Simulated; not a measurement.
## ZnO (P6_3mc): the host for defect calculations

Aim: the runs on the perfect crystal ZnO (P6_3mc) that a defect calculation needs first.

Program: an electronic-structure code. Level of theory: plane-wave PAW DFT, r2SCAN; relaxation of the host's cell and atoms; PAW set soft_1, in the first sound run; inputs show where later runs differ. Results are calculated unless marked as measured.

### 1. Set-up

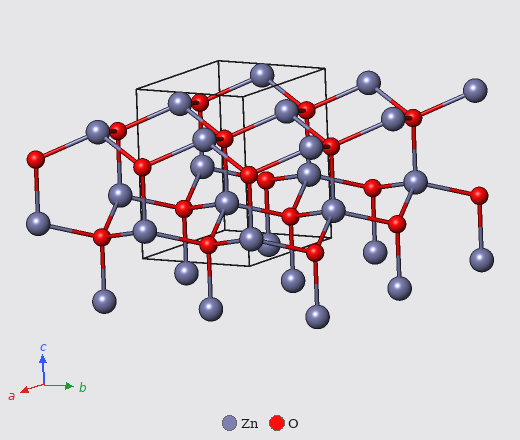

The cell as given, from a free direction (zinc blue, oxygen red). 3×3×1 cells are drawn. Some periodic images of atoms are drawn too.

### 2. Host cell relaxation

Lattice and positions are set free, within the symmetry that the program keeps.

Contents of cell/input.yaml:

```yaml
crystal:
  lattice:
    - [3.237351, 0.0, 0.0]
    - [-1.6186755, 2.8036282, 0.0]
    - [0.0, 0.0, 5.2220613]
  atoms:
    - { symbol: Zn, position: [0.66666667, 0.33333333, 0.5005917] }
    - { symbol: Zn, position: [0.33333333, 0.66666667, 0.0005917] }
    - { symbol: O, position: [0.66666667, 0.33333333, 0.8797183] }
    - { symbol: O, position: [0.33333333, 0.66666667, 0.3797183] }
basis:
  ecutwfc: 500
  xc_grid: 2
hamiltonian:
  xc: r2scan
  pseudopotentials: { kind: paw, paw: { folder: soft_1 } }
kpoints:
  mp_grid: { grid: [10, 10, 6] }
scf:
  occupations: { method: fixed }
  max_iter: 100
relax:
  f_tol: 0.005
  max_steps: 60
  cell: {}
output:
  forces: true
  stress: true
checkpoint:
  write: "../cell.run"
  compress: false
  write_wavefunctions: false
  write_every: 100000
```

The run is started by

```console
> dft run input.yaml --threads 4 --pin off --max-ram 7536MiB --backend cpu --events-out ev --progress --plain --runs-dir out
```

Numbers of over 12 decimals in the logs are rounded to 6 here.

The program printed:

```text
[... repeated set-up lines and file paths are left out, and long positions are rounded to six places ...]
Engine: dft, x86_64-unknown-linux-gnu
Pseudopotentials: kind: paw
Pseudopotential: Zn, paw, valence charge 12, recommended cutoff 500 eV (meta_gga), soft_1/Zn.paw
Pseudopotential: O, paw, valence charge 6, recommended cutoff 500 eV (meta_gga), soft_1/O.paw
Functional definition: r2SCAN
  parameter k0 = 0.174
  parameter k1 = 0.065
  parameter a1 = 4.9479
  exchange = r2scan_x(k0 = k0, k1 = k1, a1 = a1)
  correlation = r2scan_c
Crystal: 4 atoms, lattice volume = 47.397 Å³
Basis set: ecut = 500 eV, 1177 PW (Γ), exchange–correlation on 48×48×80 points (8 copies of the dense FFT grid, shifted against one another)
Bands: 22, of which v1, the nominal top of the filled ones, is band 18 counted from 1 (17 counted from 0)
Symmetry: 12 space group operations
Space group: P63mc (ITA 186), of the structure as read, at distance tolerance 3.6e-5 Å
k-points: 56 of 600 (time reversal used)
Non-local potential: Zn, projectors of the file, l = 0: 2, l = 1: 2, l = 2: 3, l = 3: 1
Non-local potential: O, projectors of the file, l = 0: 2, l = 1: 2, l = 2: 1
PAW form: soft (Blöchl's): semilocal exchange-correlation on the pseudo side does not see the compensation charge
PAW frozen core: Zn, regenerated for the run's functional (the file was generated under x = pbe(κ = 0.804, μ = 0.219515), c = pbe(β = 0.066725))
PAW frozen core: O, regenerated for the run's functional (the file was generated under x = pbe(κ = 0.804, μ = 0.219515), c = pbe(β = 0.066725))
PAW one-centre angular grid: Zn, 590 points (default); XC on 160 Gauss nodes
PAW one-centre angular grid: O, 302 points (default); XC on 160 Gauss nodes
Initial density: superposition of atomic densities (chi_scale 0.1, normalization cell, long waves kept (reshape's long-wave potential 0.00 eV rms))
Initial wavefunctions: pseudopotential atomic-orbital guess
Functional: x = r2scan, c = r2scan; τ floored in thin density (d = 2e-4 eV/Å³)
SCF iter   1: F=—  HF=-7790.854477 eV  |F-HF|=—  |Δ(HF+E_count)|=         —  Δρ=1.24e-1  dr2=3.83e0  dr2_τ=8.62e-2  ethr=3.10e-3  ⟨swp⟩=4.4  Hψ=5703  notcnv=0  defer=102
preconditioner: auto → Resta (q_TF=auto, 2.606 Å⁻¹)  ε∞=5.7  [insulator: Δε(μ)=1.673 eV  Ē_g=14.865 eV  n_scr=22 (ndim 8)  ℏωp=32.4 eV  f_vac=0.000  ε∞_Penn≈5.7]
SCF iter   2: F=—  HF=-7789.894230 eV  |F-HF|=—  |Δ(HF+E_count)|=   9.60e-1  Δρ=3.01e-2  dr2=3.59e-1  dr2_τ=1.73e-2  ethr=3.10e-3  ⟨swp⟩=2.8  Hψ=2862  notcnv=0  defer=100
SCF iter   3: F=—  HF=-7789.853915 eV  |F-HF|=—  |Δ(HF+E_count)|=   4.03e-2  Δρ=2.15e-2  dr2=1.72e-1  dr2_τ=3.94e-3  ethr=9.96e-4  ⟨swp⟩=2.0  Hψ=2690  notcnv=0  defer=108
SCF iter   4: F=—  HF=-7789.854218 eV  |F-HF|=—  |Δ(HF+E_count)|=   3.03e-4  Δρ=8.19e-3  dr2=1.49e-2  dr2_τ=5.83e-4  ethr=4.78e-4  ⟨swp⟩=2.1  Hψ=2250  notcnv=0  defer=111
SCF iter   5: F=—  HF=-7789.865501 eV  |F-HF|=—  |Δ(HF+E_count)|=   1.13e-2  Δρ=3.08e-3  dr2=4.02e-3  dr2_τ=1.72e-4  ethr=4.15e-5  ⟨swp⟩=2.4  Hψ=2714  notcnv=0  defer=111
SCF iter   6: F=—  HF=-7789.864491 eV  |F-HF|=—  |Δ(HF+E_count)|=   1.01e-3  Δρ=1.41e-3  dr2=4.81e-4  dr2_τ=8.68e-6  ethr=1.12e-5  ⟨swp⟩=2.7  Hψ=2328  notcnv=0  defer=112
SCF iter   7: F=—  HF=-7789.864606 eV  |F-HF|=—  |Δ(HF+E_count)|=   1.15e-4  Δρ=3.47e-4  dr2=3.77e-5  dr2_τ=1.65e-6  ethr=1.34e-6  ⟨swp⟩=2.0  Hψ=2240  notcnv=0  defer=112
SCF iter   8: F=—  HF=-7789.864602 eV  |F-HF|=—  |Δ(HF+E_count)|=   3.20e-6  Δρ=5.57e-5  dr2=1.17e-6  dr2_τ=1.60e-8  ethr=1.05e-7  ⟨swp⟩=2.0  Hψ=2120  notcnv=0
SCF iter   9: F=-7789.864603 eV  HF=-7789.864603 eV  |F-HF|=9.04e-10  |Δ(HF+E_count)|=   1.84e-7  Δρ=7.98e-6  dr2=2.20e-8  dr2_τ=1.37e-9  ethr=2.78e-10  ⟨swp⟩=3.2  Hψ=5583  notcnv=0
SCF 1 converged in 9 iterations: F = -7789.864603 eV  dr2 = 2.20e-8
  greatest PAW one-centre occupation: 0.987 electrons in one spin orbital (limit 2), on the Zn atom at site 0 (counted from 0), in its partial waves of l = 2
relax step   1: F+E_penalty+E_count = -7789.86460267 eV  Δ(F+E_penalty+E_count) = +0.000e0 eV  max|allowed force component| = 6.085e-3 eV/Å  Δτ_max = 0.0000 Å  P = -0.498 GPa  Ω = 47.397 Å³  (9 SCF iters, dr2 threshold 1.00e-7 eV, accepted)
[... the SCF cycles and remarks between the steps are left out from here to the last step ...]
relax step   2: F+E_penalty+E_count = -7789.86489067 eV  Δ(F+E_penalty+E_count) = -2.880e-4 eV  max|allowed force component| = 6.224e-3 eV/Å  Δτ_max = 0.0004 Å  P = -0.235 GPa  Ω = 47.313 Å³  energy of the carried Pulay correction = +8.120e-5 eV  (4 SCF iters, dr2 threshold 4.00e-7 eV, accepted)
relax step   3: F+E_penalty+E_count = -7789.86502876 eV  Δ(F+E_penalty+E_count) = -1.381e-4 eV  max|allowed force component| = 4.030e-3 eV/Å  Δτ_max = 0.0005 Å  P = +0.006 GPa  Ω = 47.236 Å³  energy of the carried Pulay correction = +1.552e-4 eV  (5 SCF iters, dr2 threshold 1.38e-7 eV, accepted)
Initial wavefunctions: pseudopotential atomic-orbital guess (no wavefunctions were taken with the density)
iter 1 solved again at ethr=1.54e-7 eV; its pass at ethr=3.10e-3 eV (dr2=5.56e-5 eV) is discarded
SCF iter   1: F=—  HF=-7789.864841 eV  |F-HF|=—  |Δ(HF+E_count)|=         —  Δρ=2.32e-5  dr2=1.10e-7  dr2_τ=3.02e-8  ethr=1.54e-7  ⟨swp⟩=3.0  Hψ=9045  notcnv=0  defer=112
SCF iter   2: F=—  HF=-7789.864841 eV  |F-HF|=—  |Δ(HF+E_count)|=   1.72e-7  Δρ=1.41e-5  dr2=3.51e-8  dr2_τ=4.34e-9  ethr=3.07e-10  ⟨swp⟩=2.1  Hψ=2240  notcnv=0  defer=110
SCF iter   3: F=—  HF=-7789.864841 eV  |F-HF|=—  |Δ(HF+E_count)|=  5.60e-10  Δρ=3.50e-6  dr2=3.17e-9  dr2_τ=8.67e-10  ethr=9.74e-11  ⟨swp⟩=2.0  Hψ=2241  notcnv=0  defer=110
SCF iter   4: F=—  HF=-7789.864841 eV  |F-HF|=—  |Δ(HF+E_count)|=   1.13e-9  Δρ=8.34e-7  dr2=3.08e-10  dr2_τ=1.61e-11  ethr=8.79e-12  ⟨swp⟩=2.0  Hψ=2128  notcnv=0  defer=110
SCF iter   5: F=—  HF=-7789.864841 eV  |F-HF|=—  |Δ(HF+E_count)|=  2.46e-10  Δρ=7.94e-7  dr2=1.87e-10  dr2_τ=7.90e-12  ethr=1.00e-12  ⟨swp⟩=2.0  Hψ=2128  notcnv=0  defer=110
SCF iter   6: F=-7789.864841 eV  HF=-7789.864841 eV  |F-HF|=6.37e-12  |Δ(HF+E_count)|=  5.64e-11  Δρ=2.47e-7  dr2=2.66e-11  dr2_τ=1.49e-12  ethr=1.00e-12  ⟨swp⟩=3.7  Hψ=5789  notcnv=0
SCF 4 converged in 6 iterations: F = -7789.864841 eV  dr2 = 2.66e-11
relax step   4: F+E_penalty+E_count = -7789.86484073 eV  Δ(F+E_penalty+E_count) = +1.880e-4 eV  max|allowed force component| = 4.052e-3 eV/Å  Δτ_max = 0.0000 Å  P = +0.006 GPa  Ω = 47.236 Å³  stress off target by 2.33e-2 GPa  SCF on the basis re-selected at this cell (its energy is not comparable with the rows above)  (6 SCF iters)
basis re-selected at this cell: Δ(F+E_penalty+E_count) = +1.880e-4 eV, ΔP = -0.000 GPa vs the last step (what re-selecting the basis moved, of the pressure what is left beyond the Pulay correction that the steps carried, after the strain that the cell walked [...]
SCF converged after 6 iterations
Free energy (F): -7789.864841 eV
Harris-Foulkes:  -7789.864841 eV  (|F-HF|=6.37e-12)
Internal energy: -7789.864841 eV  (E = F + TS)
E sigma→0 (E₀):  -7789.864841 eV
Fermi energy:    6.918174 eV
--- Per-component energies (eV) ---
  E_band       = 47.846716
  E_kinetic    = 629.975638
  E_local      = -4446.295563  (includes V_loc(G=0)·N_el)
  E_nonlocal   = 1767.647447
  E_hartree    = 1676.904846
  E_xc         = -280.241593
  E_vxc        = -304.725073  (∫ρ·V_xc dr)
  E_paw        = -4167.118820  (= ΣΔE_a)
  E_vpaw       = -970.513528  (= ΣTr[D̂ρ^β])
  E_aug_tail   = 0.000657  (compensation charges beyond the density's cutoff)
  E_vtau       = 17.947537  (kinetic-family band-sum trace: ∫τ·v_τ [+ j·A + Jᵃ·Aᵃ] dr)
  E_ewald      = -2970.308336
  E_core_change = -0.429116  (= ΣΔE_core)
  E_smearing   = -0.000000  (= −TS)
  E_closure    = -0.000000  (closes the sum)
  Σ components = -7789.864841   (vs F -7789.864841, Δ=0.00e0)
--- Forces (eV/Å), atoms counted from 1 ---
  atom   1  Zn     0.00000000     0.00000000    -0.00369273
  atom   2  Zn     0.00000000    -0.00000000    -0.00369273
  atom   3  O      0.00000000    -0.00000000     0.00441105
  atom   4  O     -0.00000000     0.00000000     0.00441105
  max |Σ_I F_I| component: 1.44e-3 eV/Å
--- Stress (GPa, compression-positive) ---
       -0.002186       0.000000      -0.000000
        0.000000      -0.002186      -0.000000
       -0.000000      -0.000000       0.023254
  P = ⅓ Tr σ = 0.0063 GPa (0.063 kbar)
--- Relaxed structure (3 steps of the walk, 3 accepted, 1 SCFs on fresh bases) ---
  F+E_penalty+E_count = -7789.86484073 eV   max|allowed force component| = 4.052e-3 eV/Å   (the final SCF, on the basis selected at the relaxed cell)
  cell:  # Å, volume = 47.2360 Å³
    - [3.234895, 0, 0]
    - [-1.617448, 2.801502, 0]
    - [0, 0.0, 5.212209]
  atoms:
    - { symbol: Zn, position: [0.666667, 0.333333, 0.500418] }
    - { symbol: Zn, position: [0.333333, 0.666667, 0.000418] }
    - { symbol: O, position: [0.666667, 0.333333, 0.879892] }
    - { symbol: O, position: [0.333333, 0.666667, 0.379892] }
```

Elapsed: 7.8 s, on 4 threads of AMD EPYC 7B13 (Zen 3), shared host; peak memory 0.49 GiB.

The steps of the relaxation:

```
step  energy less that of the first step (eV)  largest force component (eV/Å)  pressure (GPa)  volume (Å³)
   1                                   0.0000                          0.0061           -0.50        47.40
   2                                  -0.0003                          0.0062           -0.23        47.31
   3                                  -0.0004                          0.0040            0.01        47.24
  4*                                  -0.0002                          0.0041            0.01        47.24
```

Relaxation steps marked * repeat the geometry before them on a plane-wave basis chosen anew for their cell, so energy and pressure can jump there.

Forces are held to the 12 operations that the run works with; a distortion that breaks them can't arise in this run.

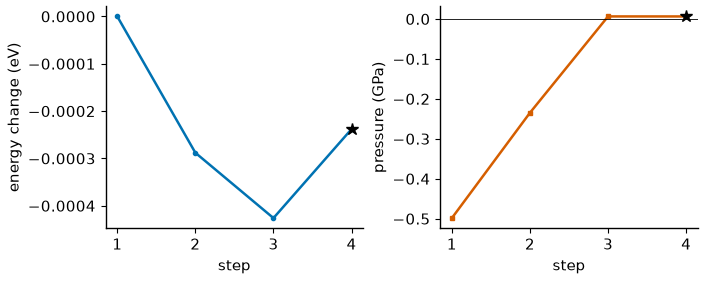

Energy and pressure along the relaxation. Stars mark steps on a basis chosen anew.

```
conventional cell, symmetrised  before  after  change
                         a (Å)   3.237  3.235  -0.1 %
                         b (Å)   3.237  3.235  -0.1 %
                         c (Å)   5.222  5.212  -0.2 %
              volume (Å³/atom)   11.85  11.81  -0.3 %
```

The relaxed structure:

```xyz
4
Lattice="3.2349 0.0000 0.0000 -1.6174 2.8015 0.0000 0.0000 0.0000 5.2122" Properties=species:S:1:pos:R:3 pbc="T T T"
Zn    1.6174    0.9338    2.6083
Zn    0.0000    1.8677    0.0022
O     1.6174    0.9338    4.5862
O     0.0000    1.8677    1.9801
```

Numbers from this step:

| Quantity | Value |
| --- | --- |
| pressure | 0.006294 GPa |

### 3. Primitive cell on a dense mesh

A dense mesh gives the host's converged energy, against which the supercell's sampling is tested.

This step: plane-wave PAW DFT, r2SCAN; single point of the host's primitive cell on a dense mesh; PAW set soft_1.

Contents of dense/input.yaml:

```yaml
crystal:
  lattice:
    - [3.2348954936, 0.0, 0.0]
    - [-1.6174477468, 2.8015016761, 0.0]
    - [0.0, 0.0, 5.2122085006]
  atoms:
    - { symbol: Zn, position: [0.6666666667, 0.3333333333, 0.5004175159] }
    - { symbol: Zn, position: [0.3333333333, 0.6666666667, 0.0004175159] }
    - { symbol: O, position: [0.6666666667, 0.3333333333, 0.8798924841] }
    - { symbol: O, position: [0.3333333333, 0.6666666667, 0.3798924841] }
basis:
  ecutwfc: 500
  xc_grid: 2
hamiltonian:
  xc: r2scan
  pseudopotentials: { kind: paw, paw: { folder: soft_1 } }
kpoints:
  mp_grid: { grid: [10, 10, 6] }
scf:
  occupations: { method: fermi_dirac, width: 0.01 }
  max_iter: 80
```

The program printed:

```text
[...]
Crystal: 4 atoms, lattice volume = 47.236 Å³
Basis set: ecut = 500 eV, 1165 PW (Γ), exchange–correlation on 48×48×80 points (8 copies of the dense FFT grid, shifted against one another)
Bands: 22, of which v1, the nominal top of the filled ones, is band 18 counted from 1 (17 counted from 0)
Symmetry: 12 space group operations
[...]
k-points: 56 of 600 (time reversal used)
[...]
SCF iter   1: F=—  HF=-7790.853507 eV  |F-HF|=—  |Δ(HF+E_count)|=         —  Δρ=1.24e-1  dr2=3.82e0  dr2_τ=8.77e-2  ethr=3.10e-3  ⟨swp⟩=6.1  Hψ=6316  notcnv=0
[...]
SCF iter   9: F=-7789.864841 eV  HF=-7789.864841 eV  |F-HF|=2.21e-9  |Δ(HF+E_count)|=   1.91e-7  Δρ=7.24e-6  dr2=1.92e-8  dr2_τ=1.14e-9  ethr=2.78e-10  ⟨swp⟩=1.1  Hψ=3709  notcnv=0
SCF 1 converged in 9 iterations: F = -7789.864841 eV  dr2 = 1.92e-8
[...]
SCF converged after 9 iterations
Free energy (F): -7789.864841 eV
[...]
Internal energy: -7789.864841 eV  (E = F + TS)
E sigma→0 (E₀):  -7789.864841 eV
Fermi energy:    7.539011 eV
[...]
```

It took 2.5 s on 4 threads; peak memory 0.46 GiB; 9.3 s of CPU time.

### 4. Self-consistent run

This step: plane-wave PAW DFT, r2SCAN; single point of the defect-free supercell, a test of its k-points; PAW set soft_1.

System of this step: ZnO (P6_3mc). It takes space group P6_3mc (No. 186, hexagonal). The conventional cell has a = 3.235 Å, b = 3.235 Å, c = 5.212 Å, α = 90.00°, β = 90.00°, γ = 120.00°. Nearest to Zn lie 4 O at 1.97 to 1.98 Å. Nearest to O lie 4 Zn at 1.97 to 1.98 Å. Farther neighbours and most contacts between anions are not listed.

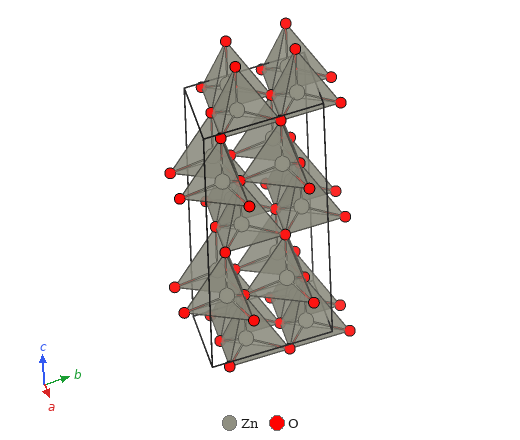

The cell of this step (zinc grey, oxygen red). Some periodic images of atoms are drawn too.

Contents of pristine.sampling/input.yaml:

```yaml
crystal:
  lattice:
    - [6.4697909873, 0.0, 0.0]
    - [-3.2348954936, 5.6030033522, 0.0]
    - [0.0, 0.0, 10.4244170012]
  atoms:
    - { symbol: Zn, position: [0.3333333334, 0.1666666666, 0.250208758] }
    - { symbol: Zn, position: [0.1666666666, 0.3333333334, 0.000208758] }
    - { symbol: O, position: [0.3333333334, 0.1666666666, 0.439946242] }
    - { symbol: O, position: [0.1666666666, 0.3333333334, 0.189946242] }
    - { symbol: Zn, position: [0.3333333334, 0.1666666666, 0.750208758] }
    - { symbol: Zn, position: [0.1666666666, 0.3333333334, 0.500208758] }
    - { symbol: O, position: [0.3333333334, 0.1666666666, 0.939946242] }
    - { symbol: O, position: [0.1666666666, 0.3333333334, 0.689946242] }
    - { symbol: Zn, position: [0.3333333334, 0.6666666666, 0.250208758] }
    - { symbol: Zn, position: [0.1666666666, 0.8333333333, 0.000208758] }
    - { symbol: O, position: [0.3333333334, 0.6666666666, 0.439946242] }
    - { symbol: O, position: [0.1666666666, 0.8333333333, 0.189946242] }
    - { symbol: Zn, position: [0.3333333334, 0.6666666666, 0.750208758] }
    - { symbol: Zn, position: [0.1666666666, 0.8333333333, 0.500208758] }
    - { symbol: O, position: [0.3333333334, 0.6666666666, 0.939946242] }
    - { symbol: O, position: [0.1666666666, 0.8333333333, 0.689946242] }
    - { symbol: Zn, position: [0.8333333333, 0.1666666666, 0.250208758] }
    - { symbol: Zn, position: [0.6666666666, 0.3333333334, 0.000208758] }
    - { symbol: O, position: [0.8333333333, 0.1666666666, 0.439946242] }
    - { symbol: O, position: [0.6666666666, 0.3333333334, 0.189946242] }
    - { symbol: Zn, position: [0.8333333333, 0.1666666666, 0.750208758] }
    - { symbol: Zn, position: [0.6666666666, 0.3333333334, 0.500208758] }
    - { symbol: O, position: [0.8333333333, 0.1666666666, 0.939946242] }
    - { symbol: O, position: [0.6666666666, 0.3333333334, 0.689946242] }
    - { symbol: Zn, position: [0.8333333333, 0.6666666666, 0.250208758] }
    - { symbol: Zn, position: [0.6666666666, 0.8333333333, 0.000208758] }
    - { symbol: O, position: [0.8333333333, 0.6666666666, 0.439946242] }
    - { symbol: O, position: [0.6666666666, 0.8333333333, 0.189946242] }
    - { symbol: Zn, position: [0.8333333333, 0.6666666666, 0.750208758] }
    - { symbol: Zn, position: [0.6666666666, 0.8333333333, 0.500208758] }
    - { symbol: O, position: [0.8333333333, 0.6666666666, 0.939946242] }
    - { symbol: O, position: [0.6666666666, 0.8333333333, 0.689946242] }
basis:
  ecutwfc: 500
  xc_grid: 2
hamiltonian:
  xc: r2scan
  pseudopotentials: { kind: paw, paw: { folder: soft_1 } }
kpoints:
  mp_grid: { grid: [1, 1, 1], shift: [0.25, 0.25, 0.25] }
scf:
  occupations: { method: fermi_dirac, width: 0.01 }
  max_iter: 80
```

The program printed:

```text
[...]
Crystal: 32 atoms, lattice volume = 377.888 Å³
Basis set: ecut = 500 eV, 9573 PW (Γ), exchange–correlation on 96×96×160 points (8 copies of the dense FFT grid, shifted against one another)
Bands: 176, of which v1, the nominal top of the filled ones, is band 144 counted from 1 (143 counted from 0)
Symmetry: 16 space group operations
k-points: 1
[...]
SCF iter   1: F=—  HF=-62328.672581 eV  |F-HF|=—  |Δ(HF+E_count)|=         —  Δρ=1.25e-1  dr2=3.06e1  dr2_τ=6.19e-1  ethr=3.10e-3  ⟨swp⟩=6.0  Hψ=757  notcnv=0  defer=1
[...]
SCF iter   3: F=—  HF=-62320.541085 eV  |F-HF|=—  |Δ(HF+E_count)|=   3.76e-1  Δρ=2.13e-2  dr2=1.36e0  dr2_τ=3.02e-2  ethr=9.82e-4  ⟨swp⟩=2.0  Hψ=327  notcnv=0  defer=15
automatic band count: iteration 3 solves 166 bands in place of 176: the levels show a gap, and the empty bands left out lie too high to hold charge; the band table lists the bands solved (type scf.n_extra_bands for more)
SCF iter   4: F=—  HF=-62320.554774 eV  |F-HF|=—  |Δ(HF+E_count)|=   1.37e-2  Δρ=8.17e-3  dr2=1.15e-1  dr2_τ=4.99e-3  ethr=4.71e-4  ⟨swp⟩=2.0  Hψ=286  notcnv=0  defer=15
[...]
SCF iter  10: F=-62320.636625 eV  HF=-62320.636625 eV  |F-HF|=1.22e-9  |Δ(HF+E_count)|=   1.46e-9  Δρ=1.69e-6  dr2=1.21e-8  dr2_τ=6.49e-10  ethr=1.31e-10  ⟨swp⟩=3.0  Hψ=319  notcnv=0
SCF 1 converged in 10 iterations: F = -62320.636625 eV  dr2 = 1.21e-8
[...]
SCF converged after 10 iterations
Free energy (F): -62320.636625 eV
[...]
Internal energy: -62320.636625 eV  (E = F + TS)
E sigma→0 (E₀):  -62320.636625 eV
Fermi energy:    8.400341 eV
[...]
```

The job ended after 4.1 s (4 threads; peak memory 0.92 GiB; 15 s of CPU time).

Numbers from this step:

```yaml
energy_over_dense_mesh: -0.05368 eV/atom
```

(Continued in part 2 of 3.)

[Logs are printed without paths, hosts, clocks, repeated set-up lines and the standing remarks that a program may print on its own settings, such as how far it seeks lower states.]

[Hosts, paths, dates, database ids (printed as entryN), source tags and the programs' standing remarks are cut or masked in the printed files.]

[Runs of the host that timed out are not shown.]

[For some hosts the program warned that the k-mesh of the response run may be too coarse for force constants and the static dielectric constant; such warnings are not always shown.]

[The program warned that the k-mesh of a response run behind this text may be too coarse: force constants, and the static dielectric constant and all else formed from them, are not shown converged.]
